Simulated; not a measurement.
# GaSb (F-43m): thermal expansion under pressure

Wanted: expansion, heat capacity and stiffness of GaSb along isobars.

Method: DFT RPBE, scalar-relativistic, plane waves, PAW.

The database entry behind the starting cell differs from later determinations by our own check (about 0.4 % long), so it need not match the best structure at ambient conditions.

## 1. The starting structure

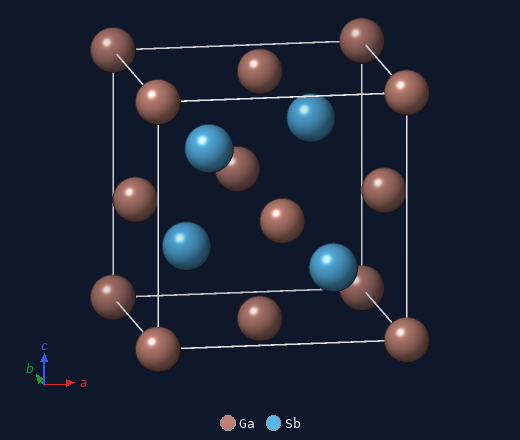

The starting structure, seen slightly off an axis (gallium pink, antimony blue). This picture shows the conventional cell, with its axes. Some periodic images of atoms are drawn too.

## 2. A first coarse run

A cheap single point shows whether the cell is a metal or an insulator and how far it is from rest; that sets the k-mesh and the occupations of what follows.

Contents of input.yaml:

```yaml
crystal:
  lattice:
    - [0.0, 3.059, 3.059]
    - [3.059, 0.0, 3.059]
    - [3.059, 3.059, 0.0]
  atoms:
    - { symbol: Ga, position: [0.0, 0.0, 0.0] }
    - { symbol: Sb, position: [0.25, 0.25, 0.25] }
kpoints:
  mp_grid: { grid: [6, 6, 6] }
hamiltonian:
  xc: rpbe
scf:
  occupations: { method: gaussian, width: 0.1 }
output:
  forces: true
  stress: true
  eigenvalues: true
```

Started as:

```console
> dft run input.yaml --threads 4 --pin off --max-ram 8192MiB --backend cpu --events-out ev --progress --plain --runs-dir out
```

Numbers of over 12 decimals in the logs are rounded to 6 here.

Output:

```text
Engine: dft, aarch64-unknown-linux-gnu
Pseudopotentials: kind: paw
Pseudopotential: Ga, paw, valence charge 13, recommended cutoff 420 eV (normal), Ga.paw
Pseudopotential: Sb, paw, valence charge 15, recommended cutoff 420 eV (normal), Sb.paw
Functional definition: RPBE
  parameter kappa = 0.804
  parameter beta = 0.066725
  exchange = rpbe_x(kappa = kappa, mu = beta*pi^2/3)
  correlation = pbe_c(beta = beta)
Crystal: 2 atoms, lattice volume = 57.249 Å³
Basis set: ecut = 420 eV, 1139 PW (Γ), exchange–correlation on 60×60×60 points (8 copies of the dense FFT grid, shifted against one another)
Bands: 18, of which v1, the nominal top of the filled ones, is band 14 counted from 1 (13 counted from 0)
Symmetry: 24 space group operations
Space group: F-43m (ITA 216), of the structure as read, at distance tolerance 3.9e-5 Å
k-points: 16 of 216 (time reversal used)
Non-local potential: Ga, projectors of the file, l = 0: 2, l = 1: 2, l = 2: 3, l = 3: 1
Non-local potential: Sb, projectors of the file, l = 0: 2, l = 1: 2, l = 2: 2, l = 3: 2
PAW form: soft (Blöchl's): semilocal exchange-correlation on the pseudo side does not see the compensation charge
PAW frozen core: Ga, regenerated for the run's functional, and the local potential with it (the file was generated under x = pbe(κ = 0.804, μ = 0.219515), c = pbe(β = 0.066725))
PAW frozen core: Sb, regenerated for the run's functional, and the local potential with it (the file was generated under x = pbe(κ = 0.804, μ = 0.219515), c = pbe(β = 0.066725))
PAW one-centre angular grid: Ga, 590 points (default); XC on 64 Gauss nodes
PAW one-centre angular grid: Sb, 590 points (default); XC on 64 Gauss nodes
Initial density: superposition of atomic densities (neutral atoms: chi_scale 0, normalization atom), corrected by the library's trained network
Initial wavefunctions: pseudopotential atomic-orbital guess
Functional: x = rpbe, c = pbe(β = 0.066725)
SCF iter   1: F=—  HF=-10282.092117 eV  |F-HF|=—  |Δ(HF+E_count)|=         —  Δρ=3.31e-3  dr2=2.11e-3  ethr=1.77e-3  ⟨swp⟩=5.8  Hψ=1436  notcnv=0
preconditioner: auto → none  [insulator: Δε(μ)=0.127 eV  Ē_g=14.636 eV  σ=0.100 eV  W_gap=0.60  n_scr=14 (ndim 8)  ℏωp=20.8 eV  f_vac=0.091  D(μ)=0.11/eV (n_scr^D=0)  ε∞_Penn≈3.0]
SCF iter   2: F=—  HF=-10282.090811 eV  |F-HF|=—  |Δ(HF+E_count)|=   1.31e-3  Δρ=7.44e-4  dr2=3.19e-4  ethr=7.52e-6  ⟨swp⟩=2.1  Hψ=633  notcnv=0
SCF iter   3: F=—  HF=-10282.090672 eV  |F-HF|=—  |Δ(HF+E_count)|=   1.39e-4  Δρ=5.14e-4  dr2=6.70e-5  ethr=1.14e-6  ⟨swp⟩=2.0  Hψ=433  notcnv=0
SCF iter   4: F=—  HF=-10282.090719 eV  |F-HF|=—  |Δ(HF+E_count)|=   4.73e-5  Δρ=1.86e-4  dr2=1.27e-5  ethr=2.39e-7  ⟨swp⟩=2.0  Hψ=502  notcnv=0
SCF iter   5: F=—  HF=-10282.090720 eV  |F-HF|=—  |Δ(HF+E_count)|=   6.13e-7  Δρ=6.51e-5  dr2=1.47e-6  ethr=4.55e-8  ⟨swp⟩=2.6  Hψ=501  notcnv=0
SCF iter   6: F=-10282.090720 eV  HF=-10282.090720 eV  |F-HF|=2.63e-8  |Δ(HF+E_count)|=   4.66e-7  Δρ=7.57e-6  dr2=2.60e-8  ethr=3.57e-10  ⟨swp⟩=4.1  Hψ=1352  notcnv=0
SCF 1 converged in 6 iterations: F = -10282.090720 eV  dr2 = 2.60e-8
  greatest PAW one-centre occupation: 0.995 electrons in one spin orbital (limit 2), on the Sb atom at site 1 (counted from 0), in its partial waves of l = 2
SCF converged after 6 iterations
Free energy (F): -10282.090720 eV
Harris-Foulkes:  -10282.090720 eV  (|F-HF|=2.63e-8)
Internal energy: -10282.090163 eV  (E = F + TS)
E sigma→0 (E₀):  -10282.090442 eV
Entropy (-TS):   -0.000557 eV (-0.279 meV/atom)
Fermi energy:    7.918228 eV
--- Per-component energies (eV) ---
  E_band       = -257.454670
  E_kinetic    = 322.794236
  E_local      = -3913.822589  (includes V_loc(G=0)·N_el)
  E_nonlocal   = 786.732956
  E_hartree    = 1803.245620
  E_xc         = -207.534243
  E_vxc        = -153.557323  (∫ρ·V_xc dr)
  E_paw        = -6579.453023  (= ΣΔE_a)
  E_vpaw       = -906.100472  (= ΣTr[D̂ρ^β])
  E_aug_tail   = -0.000092  (compensation charges beyond the density's cutoff)
  E_ewald      = -2493.919138
  E_core_change = -0.133891  (= ΣΔE_core)
  E_smearing   = -0.000557  (= −TS)
  E_closure    = -0.000000  (closes the sum)
  Σ components = -10282.090720   (vs F -10282.090720, Δ=0.00e0)
--- Forces (eV/Å), atoms counted from 1 ---
  atom   1  Ga     0.00000000    -0.00000000    -0.00000000
  atom   2  Sb    -0.00000000     0.00000000    -0.00000000
  max |Σ_I F_I| component: 9.25e-18 eV/Å
--- Stress (GPa, compression-positive) ---
        3.922249       0.000000      -0.000000
       -0.000000       3.922249       0.000000
       -0.000000       0.000000       3.922249
  P = ⅓ Tr σ = 3.9222 GPa (39.222 kbar)
--- Band table (eV; the first three rows and the last of 16) ---
  k-point 0: bands = [... 10 lower, -3.6185, 7.8259, 7.8259, 7.8259, 7.9579, 10.6245, 10.6245, 10.6245]
  k-point 1: bands = [... 10 lower, -3.3368, 5.1597, 7.4251, 7.4251, 8.9049, 11.1669, 11.1669, 11.8514]
  k-point 2: bands = [... 10 lower, -2.5862, 2.6909, 6.8827, 6.8827, 8.5005, 11.6242, 11.6242, 14.3859]
  k-point 15: bands = [... 10 lower, -1.1384, 1.1532, 4.6696, 4.8442, 10.4515, 10.7446, 13.9724, 14.0202]
```

Elapsed: 1.1 s, on 4 threads of Arm Neoverse V1, shared host; peak memory 0.33 GiB.

Numbers from this step:

- pressure: 3.922 GPa
- volume per atom: 28.62 Å³
- gap on the k-mesh: 0.1320 eV

The start is under 3.9 GPa at this level and looks like an insulator or semiconductor on this mesh.

## 3. Finding the static equilibrium

The vibrations must be taken about the equilibrium of this functional, not about the starting cell, so the structure is relaxed.

input.yaml, the sections that differ from step 2:

```yaml
kpoints:
  mp_grid: { grid: [10, 10, 10] }
scf:
  occupations: { method: gaussian, width: 0.01 }
output:
  forces: true
  stress: true
  eigenvalues: true
  write_density: true
  write_potential: true
  elf: true
  volumetric_format: npy
relax:
  adjacent_minimum: "off"
  f_tol: 0.005
  max_steps: 80
  cell: { stress_tol: 0.05 }
# crystal, hamiltonian: as in step 2
```

Output:

```text
[...]
Crystal: 2 atoms, lattice volume = 57.249 Å³
Basis set: ecut = 420 eV, 1139 PW (Γ), exchange–correlation on 60×60×60 points (8 copies of the dense FFT grid, shifted against one another)
Bands: 18, of which v1, the nominal top of the filled ones, is band 14 counted from 1 (13 counted from 0)
Symmetry: 24 space group operations
[...]
k-points: 47 of 1000 (time reversal used)
[...]
SCF iter   1: F=—  HF=-10282.120048 eV  |F-HF|=—  |Δ(HF+E_count)|=         —  Δρ=3.11e-3  dr2=2.12e-3  ethr=1.77e-3  ⟨swp⟩=6.2  Hψ=4423  notcnv=0
[...]
SCF iter   6: F=-10282.118522 eV  HF=-10282.118522 eV  |F-HF|=5.69e-8  |Δ(HF+E_count)|=   8.95e-7  Δρ=6.43e-6  dr2=2.02e-8  ethr=3.57e-10  ⟨swp⟩=7.0  Hψ=5726  notcnv=0
SCF 1 converged in 6 iterations: F = -10282.118522 eV  dr2 = 2.02e-8
[...]
relax step   1: F+E_penalty+E_count = -10282.11852187 eV  Δ(F+E_penalty+E_count) = +0.000e0 eV  max|allowed force component| = 1.850e-16 eV/Å  Δτ_max = 0.0000 Å  P = +3.890 GPa  Ω = 57.249 Å³  (6 SCF iters, dr2 threshold 1.00e-7 eV, accepted)
Crystal: 2 atoms, lattice volume = 63.187 Å³
Basis set: ecut = 420 eV, 1243 PW (Γ), exchange–correlation on 60×60×60 points (8 copies of the dense FFT grid, shifted against one another)
[...]
iter 1 solved again at ethr=2.08e-5 eV; its pass at ethr=3.10e-3 eV (dr2=5.82e-3 eV) is discarded
[...]
SCF iter   6: F=-10282.168945 eV  HF=-10282.168945 eV  |F-HF|=1.52e-7  |Δ(HF+E_count)|=   3.27e-6  Δρ=7.70e-6  dr2=6.69e-8  ethr=7.14e-10  ⟨swp⟩=12.5  Hψ=7783  notcnv=0
SCF 2 converged in 6 iterations: F = -10282.168945 eV  dr2 = 6.69e-8
  Residual-converged pass: ⟨swp⟩=1.0  Hψ=1034  notcnv=0  max |occ|·‖R‖ = 7.0e-9 eV (tolerance 1.0e-8 eV)  dr2=6.69e-8  dr2_onsite=4.58e-9  max |Δocc| = 3.7e-13
relax step   2: F+E_penalty+E_count = -10282.16894531 eV  Δ(F+E_penalty+E_count) = -5.042e-2 eV  max|allowed force component| = 4.626e-17 eV/Å  Δτ_max = 0.0000 Å  P = -0.694 GPa  Ω = 63.187 Å³  energy of the carried Pulay correction = -1.363e-3 eV  (6 SCF iters, dr2 threshold 2.00e-7 eV, accepted)
Crystal: 2 atoms, lattice volume = 62.210 Å³
[...]
SCF iter   4: F=-10282.171600 eV  HF=-10282.171600 eV  |F-HF|=2.22e-7  |Δ(HF+E_count)|=   1.47e-6  Δρ=1.87e-5  dr2=1.72e-7  ethr=7.14e-10  ⟨swp⟩=8.8  Hψ=7147  notcnv=0
SCF 3 converged in 4 iterations: F = -10282.171600 eV  dr2 = 1.72e-7
relax step   3: F+E_penalty+E_count = -10282.17160011 eV  Δ(F+E_penalty+E_count) = -2.655e-3 eV  max|allowed force component| = 3.932e-17 eV/Å  Δτ_max = 0.0000 Å  P = -0.097 GPa  Ω = 62.210 Å³  energy of the carried Pulay correction = -1.149e-3 eV  (4 SCF iters, dr2 threshold 2.00e-7 eV, accepted)
[...]
relax step   4: F+E_penalty+E_count = -10282.17167939 eV  Δ(F+E_penalty+E_count) = -7.929e-5 eV  max|allowed force component| = 4.626e-17 eV/Å  Δτ_max = 0.0000 Å  P = -0.005 GPa  Ω = 62.066 Å³  energy of the carried Pulay correction = -1.116e-3 eV  (4 SCF iters, dr2 threshold 2.37e-8 eV, accepted)
[...]
SCF iter   9: F=-10282.172621 eV  HF=-10282.172621 eV  |F-HF|=3.64e-12  |Δ(HF+E_count)|=  9.46e-11  Δρ=1.44e-8  dr2=1.68e-13  ethr=1.00e-12  ⟨swp⟩=6.7  Hψ=3666  notcnv=0
SCF 5 converged in 9 iterations: F = -10282.172621 eV  dr2 = 1.68e-13
relax step   5: F+E_penalty+E_count = -10282.17262129 eV  Δ(F+E_penalty+E_count) = -9.419e-4 eV  max|allowed force component| = 4.799e-17 eV/Å  Δτ_max = 0.0000 Å  P = -0.016 GPa  Ω = 62.066 Å³  stress off target by 1.60e-2 GPa  SCF on the basis re-selected at this cell (its energy is not comparable with the rows above)  (9 SCF iters)
basis re-selected at this cell: Δ(F+E_penalty+E_count) = -9.419e-4 eV, ΔP = -0.011 GPa vs the last step (what re-selecting the basis moved, of the pressure what is left beyond the Pulay correction that the steps carried, after the strain that the cell walked since its last selection, with what the two solves' SCF thresholds leave and, on support functions, any second-order correction that the steps lacked; it is no m [...]
SCF converged after 9 iterations
Free energy (F): -10282.172621 eV
[...]
Internal energy: -10282.172606 eV  (E = F + TS)
E sigma→0 (E₀):  -10282.172614 eV
Entropy (-TS):   -0.000015 eV (-0.008 meV/atom)
Fermi energy:    6.816280 eV
[...]
--- Stress (GPa, compression-positive) ---
       -0.016006       0.000000       0.000000
       -0.000000      -0.016006       0.000000
        0.000000       0.000000      -0.016006
  P = ⅓ Tr σ = -0.0160 GPa (-0.160 kbar)
--- Band table (eV; the first three rows and the last of 47) ---
  k-point 0: bands = [... 10 lower, -4.0973, 6.3913, 6.8132, 6.8132, 6.8132, 9.6338, 9.6338, 9.6338]
  k-point 1: bands = [... 10 lower, -4.0046, 5.1406, 6.6656, 6.6656, 7.5445, 9.8432, 9.8432, 9.9558]
  k-point 2: bands = [... 10 lower, -3.7361, 3.6495, 6.3542, 6.3542, 7.6112, 10.2617, 10.2617, 11.0540]
  k-point 46: bands = [... 10 lower, -1.9363, 0.4939, 3.9063, 4.1004, 9.8133, 10.2710, 12.1029, 12.1614]
--- Relaxed structure (4 steps of the walk, 4 accepted, 1 SCFs on fresh bases) ---
  F+E_penalty+E_count = -10282.17262129 eV   max|allowed force component| = 4.799e-17 eV/Å   (the final SCF, on the basis selected at the relaxed cell)
  cell:  # Å, volume = 62.0655 Å³
    - [0, 3.142487, 3.142487]
    - [3.142487, 0, 3.142487]
    - [3.142487, 3.142487, 0]
  atoms:
    - { symbol: Ga, position: [0, 0, 0] }
    - { symbol: Sb, position: [0.25, 0.25, 0.25] }
```

It took 7.6 s on 4 threads; peak memory 0.43 GiB; 29 s of CPU time.

Step by step:

```
step  energy less that of the first step (eV)  largest force component (eV/Å)  pressure (GPa)  volume (Å³)
   1                                   0.0000                          0.0000            3.89        57.25
   2                                  -0.0504                          0.0000           -0.69        63.19
   3                                  -0.0531                          0.0000           -0.10        62.21
   4                                  -0.0532                          0.0000           -0.01        62.07
  5*                                  -0.0541                          0.0000           -0.02        62.07
```

Relaxation steps marked * repeat the geometry before them on a plane-wave basis chosen anew for their cell, so energy and pressure can jump there.

The run keeps the 24 symmetry operations that it works with, so distortions that break them were not tested.

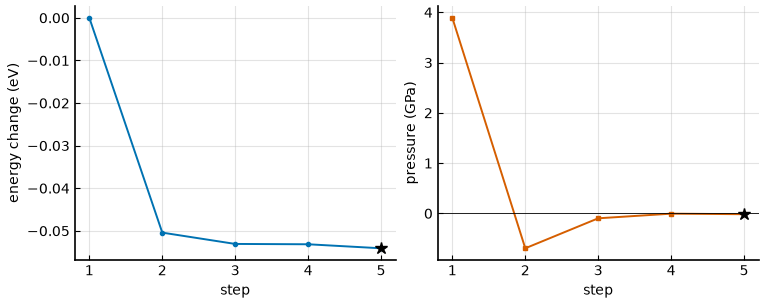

Energy and pressure along the relaxation. Stars mark steps on a basis chosen anew.

```
conventional cell, symmetrised  before  after  change
                         a (Å)   6.118  6.285  +2.7 %
                         b (Å)   6.118  6.285  +2.7 %
                         c (Å)   6.118  6.285  +2.7 %
              volume (Å³/atom)   28.62  31.03  +8.4 %
```

The relaxed structure:

```xyz
2
Lattice="0.0000 3.1425 3.1425 3.1425 0.0000 3.1425 3.1425 3.1425 0.0000" Properties=species:S:1:pos:R:3 pbc="T T T"
Ga    0.0000    0.0000    0.0000
Sb    1.5712    1.5712    1.5712
```

Numbers from this step:

* pressure: -0.01601 GPa
* volume per atom: 31.03 Å³
* gap on the k-mesh: 0 eV

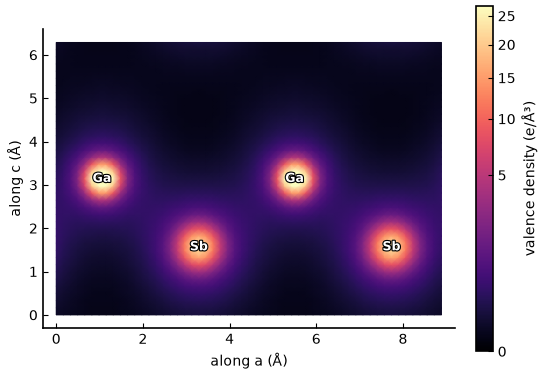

Valence density in the ac plane of a cell with a along [110], b along [-110] and c along [001] of the cube at fractional y = 0.500, with atoms of Ga and Sb within 0.2 Å of it. It is the smooth field of the valence electrons, not physical close to the nuclei. The map starts off the cell's origin, so that atoms lie inside it. The colour scale is stretched toward low values.

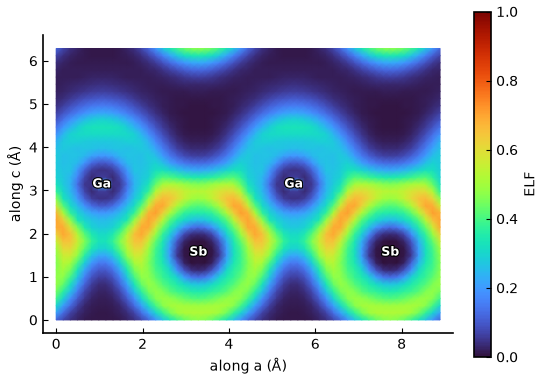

ELF in the ac plane of a cell with a along [110], b along [-110] and c along [001] of the cube at fractional y = 0.500, with atoms of Ga and Sb within 0.2 Å of it. It is the smooth field of the valence electrons, not physical close to the nuclei. The map starts off the cell's origin, so that atoms lie inside it.

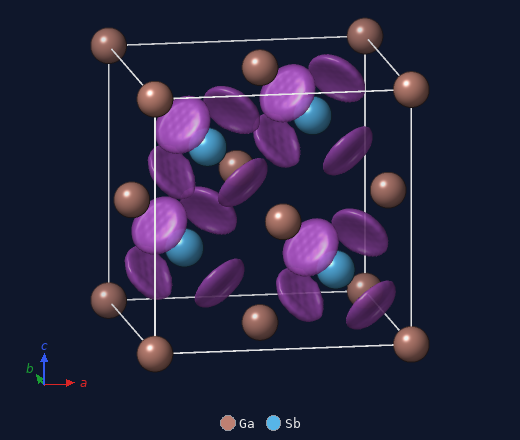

Surface of ELF = 0.62.

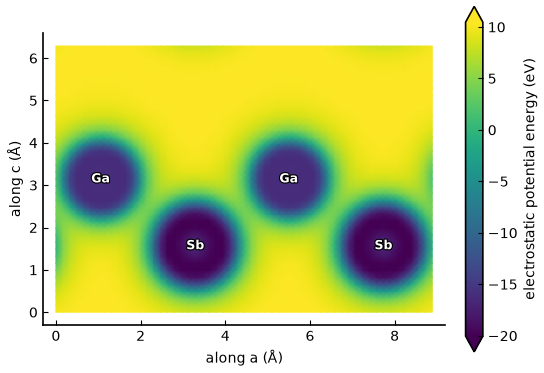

Electrostatic potential energy in the ac plane of a cell with a along [110], b along [-110] and c along [001] of the cube at fractional y = 0.500, with atoms of Ga and Sb within 0.2 Å of it. With pseudopotentials it is smooth inside the atoms' cores, unlike the true potential. The map starts off the cell's origin, so that atoms lie inside it.

The relaxation ends with a pressure of -0.02 GPa.

(Part 1 of 4 ends here.)

[Logs are printed without paths, hosts, clocks, repeated set-up lines and the standing remarks that a program may print on its own settings, such as how far it seeks lower states.]

[Hosts, paths, dates, database ids (printed as entryN), source tags and the programs' standing remarks are cut or masked in the printed files.]

[A step with changed settings may run another functional than the one named; its input shows which.]

[Pressures of single members of a volume series are the stress at the run's cutoff; with an incomplete basis they can lie off −dE/dV of the same runs, and they are not shown converged.]
